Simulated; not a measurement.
# Quasi-harmonic thermodynamics of C (Diamond, Fd-3m), part 2 of 4

Wanted: α(T), C_P(T) and B(T) of C (Diamond) in the quasi-harmonic approximation.

Experimental results on record:
- volume expansion coefficient 3.5 1e-6/K and bulk modulus 442 GPa near room temperature (given in “High-Throughput Prediction of Finite-Temperature Properties using the Quasi-Harmonic Approximation”, 2016, arXiv:1603.06924)

DFT PBE, scalar-relativistic, plane waves, PAW (the session's first sound run).

So far. Step 2 (A first coarse run): The start is under 1.8 GPa at this level and looks like an insulator or semiconductor on this mesh. Step 4 (Tight relaxation): The residual pressure is 4.7e-5 GPa, small enough for phonons.

## 5. A new level, relaxed again

The functional, the potentials or the cutoff change, so the crystal is relaxed again at the new setting.

This step: DFT PBE+D3(BJ), scalar-relativistic, plane waves, PAW.

input.yaml reads:

```yaml
crystal:
  lattice:
    - [0.0, 1.7857964174, 1.7857964174]
    - [1.7857964174, 0.0, 1.7857964174]
    - [1.7857964174, 1.7857964174, 0.0]
  atoms:
    - { symbol: C, position: [0.0, 0.0, 0.0] }
    - { symbol: C, position: [0.25, 0.25, 0.25] }
kpoints:
  mp_grid: { grid: [12, 12, 12] }
hamiltonian:
  xc: pbe
  dispersion: d3bj
scf:
  occupations: { method: fixed }
output:
  forces: true
  stress: true
  eigenvalues: true
relax:
  adjacent_minimum: "off"
  f_tol: 0.001
  max_steps: 60
  cell: { stress_tol: 0.01 }
```

The run is started by

```sh
$ dft run input.yaml --threads 4 --pin off --max-ram 8192MiB --backend cpu --events-out ev --progress --plain --runs-dir out
```

Numbers of over 12 decimals in the logs are rounded to 6 here.

What it wrote:

```text
[...]
Crystal: 2 atoms, lattice volume = 11.390 Å³
Basis set: ecut = 420 eV, 229 PW (Γ), exchange–correlation on 36×36×36 points (8 copies of the dense FFT grid, shifted against one another)
Bands: 8, of which v1, the nominal top of the filled ones, is band 4 counted from 1 (3 counted from 0)
Symmetry: 48 space group operations
[...]
k-points: 72 of 1728
[...]
SCF iter   1: F=—  HF=-501.996790 eV  |F-HF|=—  |Δ(HF+E_count)|=         —  Δρ=1.80e-3  dr2=1.12e-4  ethr=1.77e-3  ⟨swp⟩=3.9  Hψ=3430  notcnv=0  defer=112
[...]
SCF iter   6: F=-501.996851 eV  HF=-501.996851 eV  |F-HF|=4.01e-11  |Δ(HF+E_count)|=   1.04e-9  Δρ=1.17e-6  dr2=1.05e-10  ethr=6.34e-11  ⟨swp⟩=3.2  Hψ=2765  notcnv=0
SCF 1 converged in 6 iterations: F = -501.996851 eV  dr2 = 1.05e-10
[...]
relax step   1: F+E_penalty+E_count = -501.99685112 eV  Δ(F+E_penalty+E_count) = +0.000e0 eV  max|allowed force component| = 3.469e-17 eV/Å  Δτ_max = 0.0000 Å  P = -5.338 GPa  Ω = 11.390 Å³  (6 SCF iters, dr2 threshold 1.00e-7 eV, accepted)
Crystal: 2 atoms, lattice volume = 11.306 Å³
[...]
SCF iter   4: F=-501.999353 eV  HF=-501.999353 eV  |F-HF|=1.90e-10  |Δ(HF+E_count)|=   2.15e-7  Δρ=2.46e-6  dr2=4.23e-10  ethr=1.86e-9  ⟨swp⟩=3.1  Hψ=2655  notcnv=0
SCF 2 converged in 4 iterations: F = -501.999353 eV  dr2 = 4.23e-10
[...]
relax step   2: F+E_penalty+E_count = -501.99935308 eV  Δ(F+E_penalty+E_count) = -2.502e-3 eV  max|allowed force component| = 7.806e-17 eV/Å  Δτ_max = 0.0000 Å  P = -2.094 GPa  Ω = 11.306 Å³  energy of the carried Pulay correction = +5.490e-4 eV  (4 SCF iters, dr2 threshold 2.00e-7 eV, accepted)
Crystal: 2 atoms, lattice volume = 11.252 Å³
[...]
SCF iter   3: F=-502.000051 eV  HF=-502.000051 eV  |F-HF|=8.19e-8  |Δ(HF+E_count)|=   4.36e-6  Δρ=3.85e-5  dr2=6.22e-8  ethr=2.50e-9  ⟨swp⟩=5.0  Hψ=3590  notcnv=0
SCF 3 converged in 3 iterations: F = -502.000051 eV  dr2 = 6.22e-8
[...]
relax step   3: F+E_penalty+E_count = -502.00005124 eV  Δ(F+E_penalty+E_count) = -6.982e-4 eV  max|allowed force component| = 1.457e-16 eV/Å  Δτ_max = 0.0000 Å  P = +0.037 GPa  Ω = 11.252 Å³  energy of the carried Pulay correction = +9.012e-4 eV  (3 SCF iters, dr2 threshold 2.00e-7 eV, accepted)
[...]
relax step   4: F+E_penalty+E_count = -502.00004516 eV  Δ(F+E_penalty+E_count) = +6.081e-6 eV  max|allowed force component| = 9.252e-17 eV/Å  Δτ_max = 0.0000 Å  P = -0.005 GPa  Ω = 11.253 Å³  energy of the carried Pulay correction = +8.951e-4 eV  (3 SCF iters, dr2 threshold 3.50e-9 eV, accepted)
[...]
relax step   5: F+E_penalty+E_count = -501.99919490 eV  Δ(F+E_penalty+E_count) = +8.503e-4 eV  max|allowed force component| = 1.665e-16 eV/Å  Δτ_max = 0.0000 Å  P = -0.138 GPa  Ω = 11.253 Å³  stress off target by 1.38e-1 GPa  SCF on the basis re-selected at this cell (its energy is not comparable with the rows above)  (4 SCF iters)
[...]
relax step   6: F+E_penalty+E_count = -501.99921707 eV  Δ(F+E_penalty+E_count) = -2.217e-5 eV  max|allowed force component| = 1.342e-16 eV/Å  Δτ_max = 0.0000 Å  P = -0.010 GPa  Ω = 11.250 Å³  energy of the carried Pulay correction = +2.069e-5 eV  (3 SCF iters, dr2 threshold 4.74e-8 eV, accepted)
[...]
relax step   7: F+E_penalty+E_count = -501.99921878 eV  Δ(F+E_penalty+E_count) = -1.715e-6 eV  max|allowed force component| = 1.665e-16 eV/Å  Δτ_max = 0.0000 Å  P = -0.000 GPa  Ω = 11.250 Å³  energy of the carried Pulay correction = +2.239e-5 eV  (3 SCF iters, dr2 threshold 2.75e-10 eV, accepted)
[...]
SCF iter   4: F=-501.999200 eV  HF=-501.999200 eV  |F-HF|=2.27e-13  |Δ(HF+E_count)|=  1.71e-13  Δρ=6.73e-8  dr2=3.07e-13  ethr=1.00e-12  ⟨swp⟩=6.8  Hψ=2781  notcnv=0
SCF 8 converged in 4 iterations: F = -501.999200 eV  dr2 = 3.07e-13
relax step   8: F+E_penalty+E_count = -501.99919960 eV  Δ(F+E_penalty+E_count) = +1.918e-5 eV  max|allowed force component| = 1.758e-16 eV/Å  Δτ_max = 0.0000 Å  P = -0.001 GPa  Ω = 11.250 Å³  stress off target by 1.40e-3 GPa  SCF on the basis re-selected at this cell (its energy is not comparable with the rows above)  (4 SCF iters)
[...]
SCF converged after 4 iterations
Free energy (F): -501.999200 eV
[...]
Internal energy: -501.999200 eV  (E = F + TS)
E sigma→0 (E₀):  -501.999200 eV
Fermi energy:    13.466280 eV
[...]
--- Stress (GPa, compression-positive) ---
       -0.001397      -0.000000       0.000000
       -0.000000      -0.001397      -0.000000
       -0.000000      -0.000000      -0.001397
  P = ⅓ Tr σ = -0.0014 GPa (-0.014 kbar)
--- Band table (eV; the first three rows and the last of 72) ---
[...]
--- Relaxed structure (6 steps of the walk, 6 accepted, 2 SCFs on fresh bases) ---
[...]
cell:  # Å, volume = 11.2500 Å³
    - [0, 1.778445, 1.778445]
    - [1.778445, 0, 1.778445]
    - [1.778445, 1.778445, 0]
  atoms:
    - { symbol: C, position: [0, 0, 0] }
    - { symbol: C, position: [0.250000, 0.250000, 0.250000] }
```

Wall time 3.2 s (4 threads of Arm Neoverse N1, shared host); peak memory 0.25 GiB; 8.8 s of CPU time.

The steps of the relaxation:

```
step  energy less that of the first step (eV)  largest force component (eV/Å)  pressure (GPa)  volume (Å³)
   1                                   0.0000                          0.0000           -5.34        11.39
   2                                  -0.0025                          0.0000           -2.09        11.31
   3                                  -0.0032                          0.0000            0.04        11.25
   4                                  -0.0032                          0.0000            0.00        11.25
  5*                                  -0.0023                          0.0000           -0.14        11.25
   6                                  -0.0024                          0.0000           -0.01        11.25
   7                                  -0.0024                          0.0000            0.00        11.25
  8*                                  -0.0023                          0.0000            0.00        11.25
```

Relaxation steps marked * repeat the geometry before them on a plane-wave basis chosen anew for their cell, so energy and pressure can jump there.

The run keeps the 48 symmetry operations that it works with, so distortions that break them were not tested.

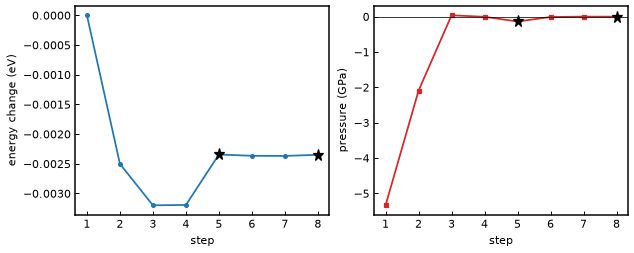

Energy and pressure along the relaxation. Stars mark steps on a basis chosen anew.

```
conventional cell, symmetrised  before  after  change
                         a (Å)   3.572  3.557  -0.4 %
                         b (Å)   3.572  3.557  -0.4 %
                         c (Å)   3.572  3.557  -0.4 %
              volume (Å³/atom)    5.70   5.62  -1.2 %
```

The relaxed structure:

```
C
1.0
     0.00000    1.77844    1.77844
     1.77844    0.00000    1.77844
     1.77844    1.77844    0.00000
C
2
Direct
  0.00000 0.00000 0.00000
  0.25000 0.25000 0.25000
```

This step gave:

| Item | Value |
| --- | --- |
| pressure | -0.001397 GPa |
| gap on the k-mesh | 4.179 eV |
| volume per atom | 5.625 Å³ |

The residual pressure is -0.0014 GPa, small enough for phonons.

(Continued in part 3 of 4.)

[Logs are printed without paths, hosts, clocks, repeated set-up lines and the standing remarks that a program may print on its own settings, such as how far it seeks lower states.]

[Hosts, paths, dates, database ids (printed as entryN), source tags and the programs' standing remarks are cut or masked in the printed files.]

[A step with changed settings may run another functional than the one named; its input shows which.]
